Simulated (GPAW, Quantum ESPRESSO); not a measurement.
# Near-edge structure at the Ti L₃ edge of TiS2 (P-3m1), part 5 of 5

Do two independent programs agree on the Ti L₃ edge of TiS2 (P-3m1)? The same cell and functional are run with XSpectra and with GPAW.

Quantum ESPRESSO 7.5 and GPAW 26.7.0; core-hole supercells, plane-wave PAW LDA.

So far. Step 10 (The field without a hole (GPAW)): The mesh shows no gap, so the system is treated as a metal and the core electron is put at the Fermi level (neutral cell). Step 11 (Spectrum without a core hole, Ti atom 1 (GPAW)): Main maxima below 30 eV (height): 1.6 eV (5.93), 3.4 eV (4.15) and 9.6 eV (0.69). 

The database entry behind the starting cell is an old determination (1949), so it need not match the best structure at ambient conditions.

## Step 13: Spectrum with XCH, Ti atom 1 (GPAW)

Level of this step: X-ray absorption from dipole matrix elements to empty bands, plane-wave PAW LDA (GPAW).

The holes are 6.6 Å apart. The excited electron is kept in the cell, where it fills the lowest empty states and screens the hole. After the field has converged, empty bands are computed with the density fixed and the dipole matrix elements are summed.

xas.py reads:

```python
import numpy as np
from ase import Atoms
from ase.parallel import parprint, paropen
from gpaw import GPAW, PW, FermiDirac, Mixer, MixerDif, setup_paths
from gpaw.test import gen
setup_paths.insert(0, '.')
gen('Ti', name='fch2p', xcname='LDA', corehole=(2, 1, 1), write_xml=True)
from gpaw.mpi import world
world.barrier()

atoms = Atoms('Ti4S8',
    cell=[[-3.412, 0, -5.695],
     [3.412, 0, -5.695],
     [3.412, -5.90975736, 0]],
    scaled_positions=[[0, 0, 0],
     [0, 0, 0.5],
     [0.5, 0.5, 0],
     [0.5, 0.5, 0.5],
     [0.29166667, 0.95833333, 0.83333333],
     [0.29166667, 0.95833333, 0.33333333],
     [0.79166667, 0.45833333, 0.83333333],
     [0.79166667, 0.45833333, 0.33333333],
     [0.70833333, 0.04166667, 0.66666667],
     [0.70833333, 0.04166667, 0.16666667],
     [0.20833333, 0.54166667, 0.66666667],
     [0.20833333, 0.54166667, 0.16666667]],
    pbc=True)
atoms.calc = calc = GPAW(legacy_gpaw=True, mode=PW(500, force_complex_dtype=True), xc='LDA', setups={0: 'fch2p'},
    kpts={'size': (4, 4, 4), 'gamma': True}, occupations=FermiDirac(0.1),
    charge=-1, mixer=Mixer(0.1, 5, 50), maxiter=150,
    convergence={'density': 0.0001, 'eigenstates': 1e-6}, txt='scf.txt')
energy = atoms.get_potential_energy() + calc.get_reference_energy()
ef = calc.get_fermi_level()
out = dict(energy=energy, fermi=ef, forces=atoms.get_forces().tolist())
parprint(f'all-electron energy {energy:.4f} eV, Fermi level {ef:.4f} eV')
ev = np.array([[calc.get_eigenvalues(k, s) for k in range(len(calc.get_ibz_k_points()))] for s in range(calc.get_number_of_spins())])
out['homo'], out['lumo'], out['counts'] = ev[ev < ef].max(), ev[ev > ef].min(), sorted(set((ev < ef).sum((0, 2)).tolist()))
out['filled'] = (ev[:, 0] < ef).sum(1).tolist()

from ase.units import Ha
from gpaw.xas import dipole_matrix_elements
nb = int(calc.get_number_of_electrons() / 2) + 159
top, nb = nb, nb + 8 + nb // 12
nscf = calc.fixed_density(kpts={'size': (4, 4, 4), 'gamma': True}, nbands=nb,
    convergence={'bands': top, 'eigenstates': 5e-3}, maxiter=60, txt='nscf.txt')
cell = atoms.cell.array
ops = [cell.T @ U.T @ np.linalg.inv(cell.T) for U in nscf.wfs.kd.symmetry.op_scc]
E = np.arange(-6, 34, 0.1)
fwhm = np.interp(E, [4, 25], [0.9, 3.5])
Y, X, zero, highest = 0, 0, 1e9, 1e9
for spin in range(nscf.get_number_of_spins()):
    wfs = nscf.wfs
    mine = wfs.bd.get_slice()  # this rank's bands
    A = dipole_matrix_elements(wfs.setups[0])
    eps = np.zeros((wfs.kd.nibzkpts, nb))
    d = np.zeros((3, A.shape[1], wfs.kd.nibzkpts, nb), complex)
    for kpt in wfs.kpt_u:
        if kpt.s == spin and 0 in kpt.P_ani:
            eps[kpt.k, mine] = kpt.eps_n * Ha
            d[:, :, kpt.k, mine] = (kpt.weight * wfs.nspins / 2) ** 0.5 * np.inner(A, kpt.P_ani[0])
    world.sum(eps)
    world.sum(d)
    T = np.einsum('amkn,bmkn->abkn', d, d.conj()).real
    T = sum(np.einsum('ai,ijkn,bj->abkn', R, T, R) for R in ops) / len(ops)
    empty = eps > ef
    zero, highest = min(zero, eps[empty].min()), min(highest, eps[:, top - 1].min())
    lines = [(eps, T, empty)] if spin == 0 else lines + [(eps, T, empty)]
for eps, T, empty in lines:
    f = np.einsum('aakn->akn', T).reshape(3, -1)
    x = eps.ravel() - zero
    w = np.interp(x, E, fwhm) / 2.35482
    g = np.exp(-0.5 * ((E[:, None] - x) / w) ** 2) / (w * (2 * np.pi) ** 0.5)
    Y = Y + (f * empty.ravel()) @ g.T
    X = X + (f * ~empty.ravel()) @ g.T
out.update(E=E.round(2).tolist(), xas=Y.tolist(), xes=X.tolist(), zero=zero, valid=highest - zero, nk=len(eps), nb=nb)
for i in range(0, len(E), 10):
    parprint(f'{E[i]:7.2f}', *(f'{v:10.3e}' for v in Y[:, i]))
import json
with paropen('out.json', 'w') as f:
    json.dump(out, f)
```

The run is started by

```console
> OMP_NUM_THREADS=1 mpirun -n 4 gpaw python xas.py
```

Numbers of over 12 decimals in the logs are rounded to 6 here.

Output:

```text
Input parameters:
  charge: -1
  convergence: {density: 0.0001,
                eigenstates: 1e-06}
  kpts: {gamma: True,
         size: (4, 4, 4)}
  maxiter: 150
  mixer: {backend: pulay,
          beta: 0.1,
          method: separate,
          nmaxold: 5,
          weight: 50}
  mode: {ecut: 500.0,
         force_complex_dtype: True,
         name: pw}
  occupations: {fixmagmom: False,
                name: fermi-dirac,
                width: 0.1}
  setups: {0: fch2p}

Initialize ...

[... PAW data sets ...]

Reference energy: -178824.028422  # eV

Spin-paired calculation

[... convergence settings ...]
Symmetries present (total): 4
  [... symmetry matrices ...]

64 k-points: 4 x 4 x 4 Monkhorst-Pack grid + [1/8,1/8,1/8]
24 k-points in the irreducible part of the Brillouin zone
       k-points in crystal coordinates                weights
   0:     0.00000000    0.00000000    0.00000000          1/64
   1:     0.00000000    0.00000000    0.25000000          2/64
   2:     0.00000000    0.00000000    0.50000000          1/64
   3:     0.25000000   -0.25000000   -0.25000000          2/64
   4:     0.25000000   -0.25000000    0.25000000          2/64
   5:     0.25000000   -0.25000000    0.50000000          4/64
   6:     0.25000000    0.00000000   -0.25000000          4/64
   7:     0.25000000    0.00000000    0.00000000          4/64
   8:     0.25000000    0.00000000    0.25000000          4/64
   9:     0.25000000    0.00000000    0.50000000          4/64
          ...
  23:     0.50000000    0.50000000    0.50000000          1/64

Wave functions: Plane wave expansion
  Cutoff energy: 500.000 eV
  Number of coefficients (min, max): 5784, 5850
  Pulay-stress correction: 0.000000 eV/Ang^3 (de/decut=0.000000)
  Using FFTW library
  Wavefunction extrapolation:
    Improved wavefunction reuse through dual PAW basis

Occupation numbers: Fermi-Dirac:
  width: 0.1000  # eV

Eigensolver
   Davidson(niter=2)

Densities:
  Coarse grid: 36*36*36 grid
  Fine grid: 72*72*72 grid
  Total Charge: 0.000000

Density mixing:
  Method: separate
  Backend: pulay
  Linear mixing parameter: 0.1
  old densities: 5
  Width of damping distribution: 1.1
  Damping of long wavelength oscillations: 50

[... Hamiltonian set-up ...]
Number of atoms: 12
Number of atomic orbitals: 84
Number of bands in calculation: 63
Number of valence electrons: 97
Bands to converge: occupied

... initialized

Initializing position-dependent things.

Density initialized from atomic densities
Creating initial wave functions:
  63 bands from LCAO basis set

              Ti
                 Ti

         S        S
            S Ti    S
                 Ti

             S        S
                S       S

Atomic positions and initial magnetic moments

Positions:
   0 Ti     0.000000    0.000000    0.000000    ( 0.0000,  0.0000,  0.0000)
   1 Ti     1.706000   -2.954879    0.000000    ( 0.0000,  0.0000,  0.0000)
   2 Ti     0.000000    0.000000   -5.695000    ( 0.0000,  0.0000,  0.0000)
   3 Ti     1.706000   -2.954879   -5.695000    ( 0.0000,  0.0000,  0.0000)
   4 S      5.118000   -4.924798   -7.118750    ( 0.0000,  0.0000,  0.0000)
   5 S      3.412000   -1.969919   -7.118750    ( 0.0000,  0.0000,  0.0000)
   6 S      1.706000   -4.924798   -7.118750    ( 0.0000,  0.0000,  0.0000)
   7 S     -0.000000   -1.969919   -7.118750    ( 0.0000,  0.0000,  0.0000)
   8 S      0.000000   -3.939838   -4.271250    ( 0.0000,  0.0000,  0.0000)
   9 S     -1.706000   -0.984960   -4.271250    ( 0.0000,  0.0000,  0.0000)
  10 S      3.412000   -3.939838   -4.271250    ( 0.0000,  0.0000,  0.0000)
  11 S      1.706000   -0.984960   -4.271250    ( 0.0000,  0.0000,  0.0000)

Unit cell:
           periodic     x           y           z      points  spacing
  1. axis:    yes   -3.412000    0.000000   -5.695000    36     0.1457
[...]
iter:  12   -95.543465c  -3.63  -2.68
iter:  13   -95.537277c  -3.92  -2.56
iter:  14   -95.537134c  -4.35  -3.02
iter:  15   -95.537064c  -4.73  -3.15
iter:  16   -95.537145c  -5.25  -3.33
iter:  17   -95.537094c  -5.44  -3.50
iter:  18   -95.537099c  -6.09c -3.86
iter:  19   -95.537106c  -6.34c -3.93
iter:  20   -95.537119c  -6.56c -4.08c

Converged after 20 iterations.

Dipole moment: (0.000000, -0.000000, -0.000000) |e|*Ang

Energy contributions relative to reference atoms: (reference = -178824.028422)

Kinetic:        +72.957005
Potential:      -84.301184
External:        +0.000000
XC:             -84.114912
Entropy (-ST):   -0.199948
Local:           +0.021946
SIC:             +0.000000
--------------------------
Free energy:    -95.637093
Extrapolated:   -95.537119

Showing only first 2 kpts
 Kpt  Band  Eigenvalues  Occupancy
  0    46      5.17667    1.90439
  0    47      5.40510    1.33961
  0    48      5.52258    0.77041
  0    49      5.61886    0.38611

  1    46      4.86638    1.99550
  1    47      5.43223    1.21459
  1    48      5.48494    0.95449
[...]
Fermi level: 5.47583

No gap
No difference between direct/indirect transitions

Forces in eV/Ang:
  0 Ti    0.00000    0.00000    0.00000
  1 Ti    0.00000   -0.00000    0.00000
  2 Ti    0.00000    0.00000    0.00000
  3 Ti    0.00000   -0.00000    0.00000
  4 S     0.20257   -0.12416    0.42095
  5 S     0.00000    0.24211    0.41831
  6 S    -0.20257   -0.12416    0.42095
  7 S     0.00000    0.00711    0.30736
  8 S     0.00000   -0.24211   -0.41831
  9 S    -0.20257    0.12416   -0.42095
 10 S     0.00000   -0.00711   -0.30736
 11 S     0.20257    0.12416   -0.42095
Scalar-relativistic atomic LDA calculation for Ti (Titanium, Z=22)
Core hole in 2p state (2p occupation: 5.0)
600 radial gridpoints.
|------------------------------------------------|
|------------------------------------------------|
[... the atom generator's iteration count ...]

Energy contributions:
-------------------------
Kinetic:     +840.951808
XC:           -38.159691
Potential:  -1637.204215
-------------------------
Total:       -834.412098

state      eigenvalue         ekin         rmax
-----------------------------------------------
1s^2.0 :  -181.064528   235.325042        0.046
2s^2.0 :   -21.363941    42.104594        0.267
2p^5.0 :   -18.159148    41.016682        0.216
3s^2.0 :    -2.935989     9.285554        0.841
3p^6.0 :    -2.056013     8.135234        0.857
3d^2.0 :    -0.698827     5.453742        0.842
4s^2.0 :    -0.456177     1.359564        2.533
4p^0.0 :    -0.296469     0.971318        2.997
-----------------------------------------------
(units: Bohr and Hartree)

Generating PAW setup
Kinetic energy of the core from tauc = 764.206873
Cutoffs:
rc(s)=2.400
rc(p)=2.000
rc(d)=2.000
rc(vbar)=1.800
rc(comp)=2.300
rc(nct)=2.400

Kinetic energy of the core states: 759.942682
Charge: 1.0
Core electrons: 9.0
Valence electrons: 12.0
Pseudo-core charge: 0.000000
Shape function alpha=1.890
Pseudo-electron charge 5.471253
state    eigenvalue         norm
--------------------------------
3s(2) :    -2.935989     0.238035
4s(2) :    -0.456177     1.015353
3p(6) :    -2.056013     0.358445
4p(0) :    -0.296469     0.966031
3d(2) :    -0.698827     0.406904
*d    :     0.301173
--------------------------------

Diagonalizing with gridspacing h=0.050

state   all-electron     PAW
-------------------------------
3s:      -2.935989    -2.936286
3p:      -2.056013    -2.056677
3d:      -0.698827    -0.699422
*f:                   -0.027292
-------------------------------
<dir> UserWarning: Initial realspace grid (35,35,36) inconsistent with symmetries.
  warnings.warn(
<dir> UserWarning: Using symmetrized grid: (36,36,36).

  warnings.warn('Using symmetrized grid: ({},{},{}).\n'.format(*N_c))
<dir> UserWarning: Initial realspace grid (35,35,36) inconsistent with symmetries.
  warnings.warn(
<dir> UserWarning: Initial realspace grid (35,35,36) inconsistent with symmetries.
  warnings.warn(
<dir> UserWarning: Using symmetrized grid: (36,36,36).

  warnings.warn('Using symmetrized grid: ({},{},{}).\n'.format(*N_c))
<dir> UserWarning: Initial realspace grid (35,35,36) inconsistent with symmetries.
  warnings.warn(
<dir> UserWarning: Using symmetrized grid: (36,36,36).

  warnings.warn('Using symmetrized grid: ({},{},{}).\n'.format(*N_c))
<dir> UserWarning: Using symmetrized grid: (36,36,36).

  warnings.warn('Using symmetrized grid: ({},{},{}).\n'.format(*N_c))
all-electron energy -178919.5655 eV, Fermi level 5.4758 eV
[...]
31.00  2.137e-04  2.139e-04  2.374e-04
  32.00  2.295e-04  2.302e-04  2.485e-04
  33.00  2.585e-04  2.590e-04  2.604e-04
```

The Ti L₃ spectrum, Ti atom 1, excited-electron core hole (neutral cell) (energy from the lowest empty level; intensity scaled to a mean of 1 over the first 20 eV; polarised curves are means over the symmetry-equivalent atoms):

```tsv
E (eV)	isotropic	ε ⊥ c	ε ∥ c
-2.0	0.00	0.00	0.00
-0.5	0.83	0.78	0.92
1.0	4.86	5.53	3.52
2.5	4.89	4.47	5.74
4.0	0.31	0.31	0.30
5.5	0.01	0.02	0.01
7.0	0.24	0.27	0.18
8.5	0.55	0.59	0.49
10.0	0.61	0.60	0.63
11.5	0.49	0.47	0.52
13.0	0.35	0.36	0.33
14.5	0.26	0.27	0.25
16.0	0.26	0.25	0.27
17.5	0.26	0.26	0.26
19.0	0.28	0.28	0.28
20.5	0.33	0.32	0.35
22.0	0.35	0.35	0.36
23.5	0.34	0.35	0.33
25.0	0.33	0.34	0.31
26.5	0.36	0.36	0.35
28.0	0.37	0.37	0.36
29.5	0.33	0.33	0.34
31.0	0.32	0.31	0.34
```

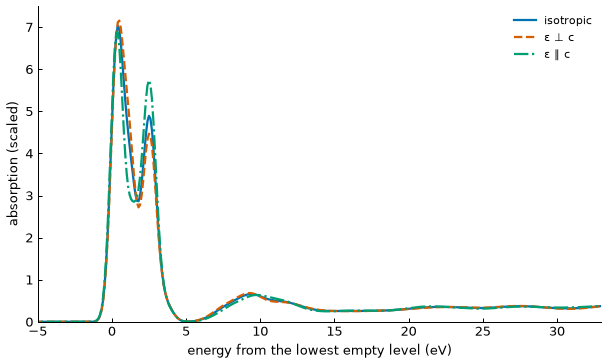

The Ti L₃ edge, Ti atom 1, excited-electron core hole (neutral cell): main maxima at 0.4, 2.5 and 9.4 eV.

Main maxima below 30 eV (height): 0.4 eV (7.03), 2.5 eV (4.89) and 9.4 eV (0.66). 

The total-energy difference is 456.16 eV. With the free-atom terms of -3.61 eV for this edge, the photon energy is 452.55 eV.

## Step 14: The two programs side by side

The line shapes differ (Lorentzian half width 0.4 eV up to 4 eV, rising linearly to 1.75 eV at 25 eV (not a setting of the program: the run's 0.4 eV curve was folded afterwards with a further Lorentzian above 4 eV), against Gaussian full width 0.9 eV up to 4 eV, rising linearly to 3.5 eV at 25 eV), so both get a further Gaussian of 1.5 eV full width before they are compared; the Lorentzian tails remain.

```tsv
E (eV)	XSpectra	GPAW
-2.00	0.34	0.03
-1.25	0.84	0.41
-0.50	2.24	2.08
0.25	3.93	4.43
1.00	4.16	4.71
1.75	3.62	3.91
2.50	3.14	3.47
3.25	2.03	2.11
4.00	0.94	0.69
4.75	0.44	0.14
5.50	0.29	0.05
6.25	0.29	0.11
7.00	0.36	0.25
7.75	0.46	0.40
8.50	0.54	0.54
9.25	0.58	0.61
10.00	0.57	0.59
10.75	0.52	0.53
11.50	0.48	0.48
12.25	0.44	0.42
13.00	0.39	0.35
13.75	0.35	0.30
14.50	0.33	0.27
15.25	0.32	0.26
16.00	0.32	0.26
16.75	0.32	0.26
17.50	0.32	0.26
18.25	0.33	0.27
19.00	0.34	0.28
19.75	0.36	0.30
20.50	0.37	0.33
21.25	0.39	0.34
22.00	0.40	0.35
22.75	0.40	0.35
23.50	0.40	0.34
24.25	0.40	0.33
25.00	0.40	0.33
25.75	0.41	0.34
26.50	0.43	0.36
27.25	0.44	0.37
28.00	0.44	0.36
28.75	0.44	0.35
29.50	0.44	0.34
30.25	0.44	0.33
31.00	0.44	0.32
31.75	0.46	0.34
```

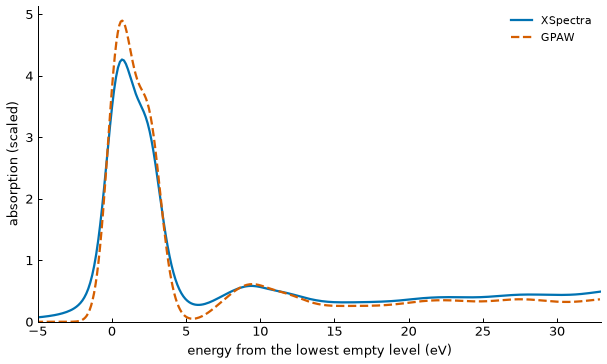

XSpectra and GPAW after a common extra broadening.

```tsv
	XSpectra	GPAW
k mesh of the spectrum	6×6×6	4×4×4
cutoff (eV)	544	500
highest intensity below 24 eV after the common broadening, eV (height)	0.7 (4.26)	0.7 (4.90)
zero, corrected photon energy (eV)	452.5	452.5
core time, hole field and spectrum	2 h	–
```

## Step 15: With and without the hole

XSpectra's curves. Both curves are counted from their own zero, so only the shift of weight within the empty states shows.

```tsv
E (eV)	no hole	XCH
-2.0	0.15	0.26
-1.0	0.32	0.69
0.0	1.41	4.15
1.0	3.46	4.31
2.0	3.58	3.25
3.0	3.30	2.49
4.0	2.27	0.68
5.0	0.48	0.26
6.0	0.28	0.21
7.0	0.36	0.33
8.0	0.53	0.50
9.0	0.64	0.63
10.0	0.65	0.58
11.0	0.55	0.51
12.0	0.57	0.53
13.0	0.40	0.38
14.0	0.30	0.31
15.0	0.27	0.29
16.0	0.29	0.31
17.0	0.26	0.31
18.0	0.26	0.31
19.0	0.25	0.32
20.0	0.26	0.36
21.0	0.32	0.44
22.0	0.29	0.42
23.0	0.33	0.47
24.0	0.24	0.40
25.0	0.25	0.42
26.0	0.24	0.43
27.0	0.26	0.52
28.0	0.27	0.52
29.0	0.24	0.45
30.0	0.21	0.46
31.0	0.18	0.40
32.0	0.17	0.43
```

With each curve scaled to its own mean, the area from −2 to 6 eV with the hole is 16.4 against 15.2, and the centre of weight from −1 to 20 eV moves by -0.5 eV (first and strongest maxima below 20 eV: 1.6 eV (5.14), 3.3 eV (3.64) and 9.5 eV (0.78) without the hole, 0.4 eV (5.81), 2.4 eV (4.18) and 9.5 eV (0.74) with it); the shape changes all the same, by 59 % r.m.s.

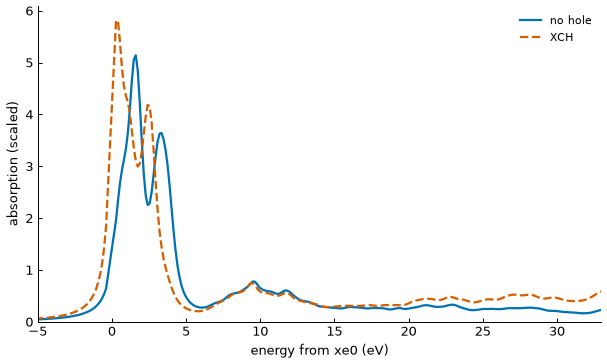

The Ti L₃ edge with and without the core hole, each from its own zero; the highest intensity below 24 eV lies at 0.4 eV with the hole.

## Step 16: Outcome

```
absorber and edge                                     : Ti L₃, atom 1 of the ground-state input (counted from 1)
surroundings                                          : 6 S at 2.43 Å (octahedral, site symmetry -3m)
highest intensity below 24 eV (XSpectra, narrow line) : 0.4 eV above the zero, height 5.81
photon energy of the zero, with the added terms       : 452.5 eV (raw 456.1 eV; uncertain by a few eV)
```

In words: The two programs agree on the overall shape: 14 % r.m.s. remains over the first 14 eV after a relative shift of 0.0 eV, and their photon-energy zeros differ by 0.0 eV. What differs may come from the PAW partial waves, meshes, cutoffs and line shapes. In XSpectra the Ti L₃ edge of atom 1, with 6 S at 2.43 Å (octahedral, site symmetry -3m), has its highest intensity of the first 24 eV at 0.4 eV above the zero, near 453 eV in photon energy (uncertain by a few eV), 5.8 times the mean level of the first 20 eV (Lorentzian half width 0.4 eV). In XSpectra: With each curve scaled to its own mean, the area from −2 to 6 eV with the hole is 16.4 against 15.2, and the centre of weight from −1 to 20 eV moves by -0.5 eV (first and strongest maxima below 20 eV: 1.6 eV (5.14), 3.3 eV (3.64) and 9.5 eV (0.78) without the hole, 0.4 eV (5.81), 2.4 eV (4.18) and 9.5 eV (0.74) with it); the shape changes all the same, by 59 % r.m.s. In GPAW: With each curve scaled to its own mean, the area from −2 to 6 eV with the hole is 16.5 against 14.9, and the centre of weight from −1 to 20 eV moves by -0.9 eV; the shape changes all the same, by 79 % r.m.s. In XSpectra, at the Ti L₃ edge of atom 1 polarisation matters most near 0.9 eV, where the curves differ by 1.4 on this scale. 3 further runs of this session are left out of this account as redundant. One-electron theory leaves out the 2p–3d multiplets that shape measured L edges of 3d elements, and the L₂ edge isn't added. The unit cell's mesh shows no gap over 0.35 eV. That is right for a metallic compound; for a small-gap or correlated insulator it would be the fault of the functional or of the assumed magnetic order, and the hole would be screened too well. The structure is a published determination, not relaxed.

[Banner, clock and machine lines of the logs are left out without a mark of their own.]

[Logs are printed without paths, hosts, clocks, repeated set-up lines and the standing remarks that a program may print on its own settings, such as how far it seeks lower states.]

[Hosts, paths, dates, database ids (printed as entryN), source tags and the programs' standing remarks are cut or masked in the printed files.]

[Lists of maxima count a maximum above −3 eV only where it reaches 4 % of the highest in the window and stands out from its surroundings by 2 % of it (1.5 % where it reaches 55 %); shoulders and weaker maxima are passed over, and of the rest the first, up to two pre-edge ones and the few strongest are named.]
